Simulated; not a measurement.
Run report: Rb$_{2}$MgCl$_{4}$, molecular dynamics (part 1 of 3)

- system: Rb$_{2}$MgCl$_{4}$ (I4/mmm, 7 atoms in the cell)
- method: DFT, PBEsol, plane waves, PAW, no spin polarisation

The structure derives from a Materials Project entry. The geometry comes from this level: r2SCAN. It belongs to a series of runs on one base structure; here: npt_langevin at 450 K. Figures and captions count atoms from 1; the log counts them from 0 in places.

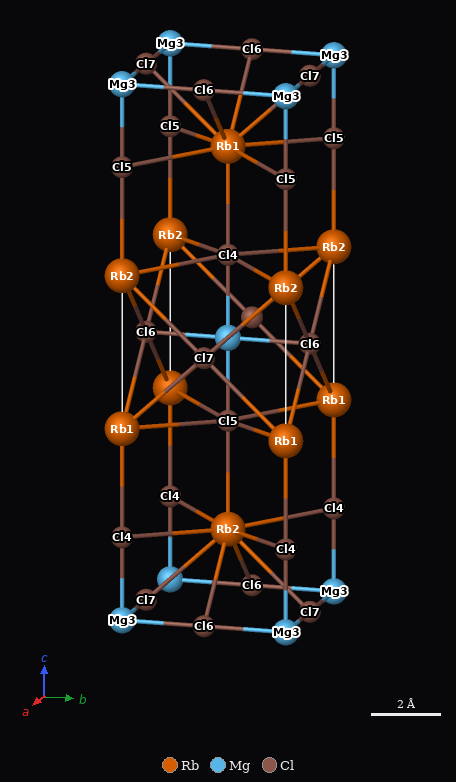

The input geometry (ball-and-stick view of the cell 2 times as large as that of the calculation, set on its symmetry axes, seen slightly off an axis; atoms are numbered from 1 in the order of the input). An atom can appear more than once, as a periodic image.

## Input
```yaml
crystal:
  lattice:
    - [-2.497864719, 2.497864719, 8.1052458756]
    - [2.497864719, -2.497864719, 8.1052458756]
    - [2.497864719, 2.497864719, -8.1052458756]
  atoms:
    - { symbol: Rb, position: [0.3572225939, 0.3572225939, 0.0] }
    - { symbol: Rb, position: [0.6427774061, 0.6427774061, 0.0] }
    - { symbol: Mg, position: [0.0, 0.0, 0.0] }
    - { symbol: Cl, position: [0.154756745, 0.154756745, 0.0] }
    - { symbol: Cl, position: [0.845243255, 0.845243255, 0.0] }
    - { symbol: Cl, position: [0.5, 0.0, 0.5] }
    - { symbol: Cl, position: [0.0, 0.5, 0.5] }
kpoints:
  mp_grid: { grid: [4, 4, 4] }
hamiltonian:
  xc: pbesol
scf:
  occupations: { method: fermi_dirac, width: 0.039 }
md:
  ensemble: npt_langevin
  temperature: 450
  timestep: 1.0
  n_steps: 30
  initial_velocities: maxwell_boltzmann
  seed: 4558
```

Launched with:
```bash
dft run input.yaml --threads 4 --pin off --max-ram 4608MiB --backend cpu --events-out ev --progress --plain --runs-dir out
```

## What the program printed
```
Warning: md: disabling space-group detection — thermal motion breaks the input geometry's symmetry, so no spatial operation reduces the k-mesh or symmetrises the density; time reversal is kept, so that k and −k are solved as one point where they differ and the mesh holds both, and exact exchange and, on two spinor components, a DFT+U term hold to it where the run has them: on two components no moment then forms, and a state that bears one, which a typed moment (crystal.atoms[].spin; refused beside efield: under a hybrid functional) reaches, can lie lower, under hf by electronvolts; crystal.symmetry.detect: false (a key that needs symmetry detection or time reversal refuses this as the deck is read) with time_reversal: false beside it drops time reversal too
basis.fft_grid_basis auto: the FFT boxes are laid along the combinations [[1, 0, 1], [0, 1, 1], [0, 0, 1]] of the cell's own vectors, 4.996, 4.996 and 8.842 Å long. The dense box has 36×36×64 points. Along the cell's own vectors, as sized, it would have 64×64×64, 3.16 times as many. basis.fft_grid_basis: typed keeps the cell's own vectors: state it where this run's energies or levels are differenced outside the engine with another run's, or held beside a run that keeps those vectors.
Engine: dft, aarch64-unknown-linux-gnu
Pseudopotentials: kind: paw
Pseudopotential: Rb, paw, valence charge 9, recommended cutoff 420 eV (normal), Rb.paw
Pseudopotential: Mg, paw, valence charge 10, recommended cutoff 420 eV (normal), Mg.paw
Pseudopotential: Cl, paw, valence charge 7, recommended cutoff 420 eV (normal), Cl.paw
Functional definition: PBEsol
  exchange = pbesol_x
  correlation = pbesol_c
Crystal: 7 atoms, lattice volume = 202.285 Å³
Basis set: ecut = 420 eV (smoothed over ±3.0 %; plane waves to 437.0 eV, density to 1747.9 eV), 4211 PW (Γ), FFT grids on a1+a3, a2+a3, a3, exchange–correlation on 72×72×128 points (8 copies of the dense FFT grid, shifted against one another)
Bands: 35, of which v1, the nominal top of the filled ones, is band 28 counted from 1 (27 counted from 0)
Symmetry: 1 space group operations
k-points: 36 of 64 (time reversal used)
Non-local potential: Rb, projectors of the file, l = 0: 3, l = 1: 2, l = 2: 2
Non-local potential: Mg, projectors of the file, l = 0: 3, l = 1: 2, l = 2: 1
Non-local potential: Cl, projectors of the file, l = 0: 2, l = 1: 2, l = 2: 2
PAW form: soft (Blöchl's): semilocal exchange-correlation on the pseudo side does not see the compensation charge
PAW frozen core: Rb, regenerated for the run's functional, and the local potential with it (the file was generated under x = pbe(κ = 0.804, μ = 0.2195149727645171), c = pbe(β = 0.06672455060314922))
PAW frozen core: Mg, regenerated for the run's functional, and the local potential with it (the file was generated under x = pbe(κ = 0.804, μ = 0.2195149727645171), c = pbe(β = 0.06672455060314922))
PAW frozen core: Cl, regenerated for the run's functional, and the local potential with it (the file was generated under x = pbe(κ = 0.804, μ = 0.2195149727645171), c = pbe(β = 0.06672455060314922))
PAW one-centre angular grid: Rb, 110 points (default); XC on 64 Gauss nodes
PAW one-centre angular grid: Mg, 110 points (default); XC on 64 Gauss nodes
PAW one-centre angular grid: Cl, 110 points (default); XC on 64 Gauss nodes
Initial density: superposition of atomic densities (neutral atoms: chi_scale 0, normalization atom), corrected by the library's trained network
Initial wavefunctions: pseudopotential atomic-orbital guess
Functional: x = pbesol(κ = 0.804, μ = 0.12345679012345678), c = pbesol(β = 0.046)
SCF iter   1: F=—  HF=-12602.912696 eV  |F-HF|=—  |Δ(HF+E_count)|=         —  Δρ=3.14e-3  dr2=2.80e-2  ethr=1.77e-3  ⟨swp⟩=12.0  Hψ=7021  notcnv=0  defer=2
preconditioner: auto → Resta (q_TF=auto, 2.203 Å⁻¹)  ε∞=2.9  [insulator: Δε(μ)=4.693 eV  Ē_g=12.703 eV  σ=0.039 eV  W_gap=1.00  n_scr=32 (ndim 8)  ℏωp=17.3 eV  f_vac=0.104  D(μ)=0.00/eV (n_scr^D=0)  ε∞_Penn≈2.9]
SCF iter   2: F=—  HF=-12602.904033 eV  |F-HF|=—  |Δ(HF+E_count)|=   8.66e-3  Δρ=1.20e-3  dr2=3.59e-3  ethr=4.99e-5  ⟨swp⟩=2.1  Hψ=2407  notcnv=0  defer=62
SCF iter   3: F=—  HF=-12602.903482 eV  |F-HF|=—  |Δ(HF+E_count)|=   5.52e-4  Δρ=3.30e-4  dr2=1.55e-4  ethr=6.42e-6  ⟨swp⟩=2.0  Hψ=1863  notcnv=0  defer=62
SCF iter   4: F=—  HF=-12602.903567 eV  |F-HF|=—  |Δ(HF+E_count)|=   8.51e-5  Δρ=5.44e-5  dr2=7.84e-6  ethr=2.77e-7  ⟨swp⟩=2.8  Hψ=2000  notcnv=0  defer=62
SCF iter   5: F=—  HF=-12602.903539 eV  |F-HF|=—  |Δ(HF+E_count)|=   2.75e-5  Δρ=1.52e-5  dr2=4.99e-7  ethr=1.40e-8  ⟨swp⟩=2.1  Hψ=1955  notcnv=0  defer=62
SCF iter   6: F=—  HF=-12602.903675 eV  |F-HF|=—  |Δ(HF+E_count)|=   1.36e-4  Δρ=3.90e-6  dr2=4.08e-8  ethr=8.90e-10  ⟨swp⟩=2.0  Hψ=1916  notcnv=0  defer=62
SCF iter   7: F=-12602.903675 eV  HF=-12602.903675 eV  |F-HF|=9.19e-9  |Δ(HF+E_count)|=   1.01e-7  Δρ=1.12e-6  dr2=4.21e-9  ethr=1.25e-11  ⟨swp⟩=5.0  Hψ=5237  notcnv=0
SCF 1 converged in 7 iterations: F = -12602.903675 eV  dr2 = 4.21e-9
  greatest PAW one-centre occupation: 1.000 electrons in one spin orbital (limit 2), on the Mg atom at site 2 (counted from 0), in its partial waves of l = 0
md step     0: t =     0.00 fs  T =   385.7 K  F+E_penalty+E_count = -12602.90367522 eV  E_kin = 0.349002 eV  conserved = -12602.76057192 eV  P_inst = -0.3490 GPa  V = 202.2852 Å³  selection 1  (7 SCF iters)
Crystal: 7 atoms, lattice volume = 202.263 Å³
Initial density: handed on by an earlier stage of this run
Initial wavefunctions: those handed on with the density
iter 1 solved again at ethr=4.11e-7 eV; its pass at ethr=3.10e-3 eV (dr2=2.30e-4 eV) is discarded
SCF iter   1: F=—  HF=-12602.903658 eV  |F-HF|=—  |Δ(HF+E_count)|=         —  Δρ=3.18e-4  dr2=1.88e-4  ethr=4.11e-7  ⟨swp⟩=3.0  Hψ=7262  notcnv=0
preconditioner: auto → Resta (q_TF=auto, 2.203 Å⁻¹)  ε∞=2.8  [insulator: Δε(μ)=4.752 eV  Ē_g=12.738 eV  σ=0.039 eV  W_gap=1.00  n_scr=32 (ndim 8)  ℏωp=17.3 eV  f_vac=0.102  D(μ)=0.00/eV (n_scr^D=0)  ε∞_Penn≈2.8]
SCF iter   2: F=—  HF=-12602.903610 eV  |F-HF|=—  |Δ(HF+E_count)|=   4.78e-5  Δρ=1.52e-4  dr2=3.52e-5  ethr=3.36e-7  ⟨swp⟩=3.0  Hψ=2325  notcnv=0
SCF iter   3: F=—  HF=-12602.903563 eV  |F-HF|=—  |Δ(HF+E_count)|=   4.67e-5  Δρ=2.55e-5  dr2=1.12e-6  ethr=6.29e-8  ⟨swp⟩=2.0  Hψ=1972  notcnv=0
SCF iter   4: F=—  HF=-12602.903698 eV  |F-HF|=—  |Δ(HF+E_count)|=   1.34e-4  Δρ=4.65e-6  dr2=5.48e-8  ethr=1.99e-9  ⟨swp⟩=2.0  Hψ=2178  notcnv=0
SCF iter   5: F=-12602.903698 eV  HF=-12602.903698 eV  |F-HF|=2.16e-9  |Δ(HF+E_count)|=   2.72e-8  Δρ=1.11e-6  dr2=4.26e-9  ethr=1.25e-11  ⟨swp⟩=5.0  Hψ=5040  notcnv=0
SCF 2 converged in 5 iterations: F = -12602.903698 eV  dr2 = 4.26e-9
md step     1: t =     1.00 fs  T =   374.3 K  F+E_penalty+E_count = -12602.90369775 eV  E_kin = 0.338673 eV  conserved = -12602.76056708 eV  P_inst = -0.3334 GPa  V = 202.2625 Å³  selection 1  (5 SCF iters)
[... from here on the SCF iterations and repeated set-up lines of each step are left out, up to the last step ...]
SCF 3 converged in 5 iterations: F = -12602.903361 eV  dr2 = 3.80e-9
md step     2: t =     2.00 fs  T =   346.2 K  F+E_penalty+E_count = -12602.90336130 eV  E_kin = 0.313213 eV  conserved = -12602.76057686 eV  P_inst = -0.3149 GPa  V = 202.1674 Å³  selection 1  (5 SCF iters)
SCF 4 converged in 5 iterations: F = -12602.902521 eV  dr2 = 3.34e-9
md step     3: t =     3.00 fs  T =   346.8 K  F+E_penalty+E_count = -12602.90252103 eV  E_kin = 0.313753 eV  conserved = -12602.76058470 eV  P_inst = -0.2735 GPa  V = 202.0018 Å³  selection 1  (5 SCF iters)
SCF 5 converged in 5 iterations: F = -12602.900844 eV  dr2 = 5.25e-9
md step     4: t =     4.00 fs  T =   360.1 K  F+E_penalty+E_count = -12602.90084430 eV  E_kin = 0.325862 eV  conserved = -12602.76058483 eV  P_inst = -0.2268 GPa  V = 201.8636 Å³  selection 1  (5 SCF iters)
SCF 6 converged in 4 iterations: F = -12602.898376 eV  dr2 = 7.36e-10
md step     5: t =     5.00 fs  T =   357.5 K  F+E_penalty+E_count = -12602.89837591 eV  E_kin = 0.323517 eV  conserved = -12602.76057797 eV  P_inst = -0.1897 GPa  V = 201.7761 Å³  selection 1  (4 SCF iters)
SCF 7 converged in 4 iterations: F = -12602.895359 eV  dr2 = 8.03e-10
md step     6: t =     6.00 fs  T =   367.2 K  F+E_penalty+E_count = -12602.89535875 eV  E_kin = 0.332262 eV  conserved = -12602.76058712 eV  P_inst = -0.1393 GPa  V = 201.6448 Å³  selection 1  (4 SCF iters)
SCF 8 converged in 4 iterations: F = -12602.891732 eV  dr2 = 1.90e-10
md step     7: t =     7.00 fs  T =   341.6 K  F+E_penalty+E_count = -12602.89173219 eV  E_kin = 0.309124 eV  conserved = -12602.76057344 eV  P_inst = -0.1039 GPa  V = 201.5022 Å³  selection 1  (4 SCF iters)
SCF 9 converged in 4 iterations: F = -12602.887559 eV  dr2 = 6.45e-10
md step     8: t =     8.00 fs  T =   324.5 K  F+E_penalty+E_count = -12602.88755866 eV  E_kin = 0.293598 eV  conserved = -12602.76056646 eV  P_inst = -0.0699 GPa  V = 201.4037 Å³  selection 1  (4 SCF iters)
SCF 10 converged in 4 iterations: F = -12602.882995 eV  dr2 = 9.62e-10
md step     9: t =     9.00 fs  T =   322.7 K  F+E_penalty+E_count = -12602.88299468 eV  E_kin = 0.292000 eV  conserved = -12602.76055696 eV  P_inst = -0.0313 GPa  V = 201.3417 Å³  selection 1  (4 SCF iters)
SCF 11 converged in 5 iterations: F = -12602.877995 eV  dr2 = 2.59e-9
md step    10: t =    10.00 fs  T =   367.6 K  F+E_penalty+E_count = -12602.87799462 eV  E_kin = 0.332580 eV  conserved = -12602.76056802 eV  P_inst = 0.0333 GPa  V = 201.2759 Å³  selection 1  (5 SCF iters)
SCF 12 converged in 4 iterations: F = -12602.872375 eV  dr2 = 3.22e-10
md step    11: t =    11.00 fs  T =   378.8 K  F+E_penalty+E_count = -12602.87237486 eV  E_kin = 0.342772 eV  conserved = -12602.76056587 eV  P_inst = 0.0849 GPa  V = 201.2068 Å³  selection 1  (4 SCF iters)
SCF 13 converged in 4 iterations: F = -12602.866638 eV  dr2 = 1.62e-9
md step    12: t =    12.00 fs  T =   302.8 K  F+E_penalty+E_count = -12602.86663763 eV  E_kin = 0.273994 eV  conserved = -12602.76054304 eV  P_inst = 0.0833 GPa  V = 201.2176 Å³  selection 1  (4 SCF iters)
SCF 14 converged in 4 iterations: F = -12602.860861 eV  dr2 = 6.55e-10
md step    13: t =    13.00 fs  T =   311.9 K  F+E_penalty+E_count = -12602.86086123 eV  E_kin = 0.282214 eV  conserved = -12602.76054655 eV  P_inst = 0.1132 GPa  V = 201.2989 Å³  selection 1  (4 SCF iters)
SCF 15 converged in 4 iterations: F = -12602.854746 eV  dr2 = 9.59e-10
md step    14: t =    14.00 fs  T =   330.9 K  F+E_penalty+E_count = -12602.85474562 eV  E_kin = 0.299400 eV  conserved = -12602.76054462 eV  P_inst = 0.1478 GPa  V = 201.3930 Å³  selection 1  (4 SCF iters)
SCF 16 converged in 4 iterations: F = -12602.848349 eV  dr2 = 1.08e-9
md step    15: t =    15.00 fs  T =   333.8 K  F+E_penalty+E_count = -12602.84834891 eV  E_kin = 0.302073 eV  conserved = -12602.76053983 eV  P_inst = 0.1714 GPa  V = 201.5231 Å³  selection 1  (4 SCF iters)
SCF 17 converged in 4 iterations: F = -12602.841826 eV  dr2 = 1.19e-9
md step    16: t =    16.00 fs  T =   335.8 K  F+E_penalty+E_count = -12602.84182562 eV  E_kin = 0.303828 eV  conserved = -12602.76053515 eV  P_inst = 0.1844 GPa  V = 201.7285 Å³  selection 1  (4 SCF iters)
SCF 18 converged in 4 iterations: F = -12602.835495 eV  dr2 = 1.11e-9
md step    17: t =    17.00 fs  T =   287.8 K  F+E_penalty+E_count = -12602.83549492 eV  E_kin = 0.260379 eV  conserved = -12602.76053271 eV  P_inst = 0.1696 GPa  V = 201.9442 Å³  selection 1  (4 SCF iters)
SCF 19 converged in 4 iterations: F = -12602.829409 eV  dr2 = 6.99e-10
md step    18: t =    18.00 fs  T =   251.4 K  F+E_penalty+E_count = -12602.82940942 eV  E_kin = 0.227513 eV  conserved = -12602.76052901 eV  P_inst = 0.1640 GPa  V = 202.1160 Å³  selection 1  (4 SCF iters)
SCF 20 converged in 4 iterations: F = -12602.823589 eV  dr2 = 1.76e-9
md step    19: t =    19.00 fs  T =   278.5 K  F+E_penalty+E_count = -12602.82358856 eV  E_kin = 0.251966 eV  conserved = -12602.76053201 eV  P_inst = 0.1950 GPa  V = 202.2276 Å³  selection 1  (4 SCF iters)
SCF 21 converged in 5 iterations: F = -12602.817654 eV  dr2 = 1.40e-9
md step    20: t =    20.00 fs  T =   250.9 K  F+E_penalty+E_count = -12602.81765395 eV  E_kin = 0.227032 eV  conserved = -12602.76052568 eV  P_inst = 0.2043 GPa  V = 202.3108 Å³  selection 1  (5 SCF iters)
SCF 22 converged in 4 iterations: F = -12602.811189 eV  dr2 = 1.06e-9
md step    21: t =    21.00 fs  T =   255.6 K  F+E_penalty+E_count = -12602.81118900 eV  E_kin = 0.231315 eV  conserved = -12602.76052814 eV  P_inst = 0.2263 GPa  V = 202.4356 Å³  selection 1  (4 SCF iters)
SCF 23 converged in 3 iterations: F = -12602.804508 eV  dr2 = 6.22e-9
md step    22: t =    22.00 fs  T =   229.5 K  F+E_penalty+E_count = -12602.80450750 eV  E_kin = 0.207621 eV  conserved = -12602.76052293 eV  P_inst = 0.2296 GPa  V = 202.6003 Å³  selection 1  (3 SCF iters)
SCF 24 converged in 4 iterations: F = -12602.798084 eV  dr2 = 4.29e-10
md step    23: t =    23.00 fs  T =   246.9 K  F+E_penalty+E_count = -12602.79808427 eV  E_kin = 0.223443 eV  conserved = -12602.76052130 eV  P_inst = 0.2508 GPa  V = 202.7721 Å³  selection 1  (4 SCF iters)
SCF 25 converged in 4 iterations: F = -12602.792120 eV  dr2 = 1.29e-9
md step    24: t =    24.00 fs  T =   230.0 K  F+E_penalty+E_count = -12602.79211996 eV  E_kin = 0.208128 eV  conserved = -12602.76051534 eV  P_inst = 0.2503 GPa  V = 202.9616 Å³  selection 1  (4 SCF iters)
SCF 26 converged in 4 iterations: F = -12602.786338 eV  dr2 = 1.06e-9
md step    25: t =    25.00 fs  T =   253.3 K  F+E_penalty+E_count = -12602.78633838 eV  E_kin = 0.229187 eV  conserved = -12602.76051940 eV  P_inst = 0.2616 GPa  V = 203.1930 Å³  selection 1  (4 SCF iters)
SCF 27 converged in 4 iterations: F = -12602.780727 eV  dr2 = 1.04e-9
md step    26: t =    26.00 fs  T =   241.8 K  F+E_penalty+E_count = -12602.78072689 eV  E_kin = 0.218741 eV  conserved = -12602.76052116 eV  P_inst = 0.2574 GPa  V = 203.4064 Å³  selection 1  (4 SCF iters)
SCF 28 converged in 4 iterations: F = -12602.775411 eV  dr2 = 1.25e-9
md step    27: t =    27.00 fs  T =   251.1 K  F+E_penalty+E_count = -12602.77541121 eV  E_kin = 0.227169 eV  conserved = -12602.76052110 eV  P_inst = 0.2675 GPa  V = 203.5742 Å³  selection 1  (4 SCF iters)
SCF 29 converged in 4 iterations: F = -12602.769648 eV  dr2 = 1.19e-9
```

Cost: the PBEsol dynamics run behind this (7 atoms in its input) needed 2.2 min on 4 threads of Arm Neoverse V1, with a peak memory of 0.68 GiB. The host was shared with other jobs. The program was a development build.
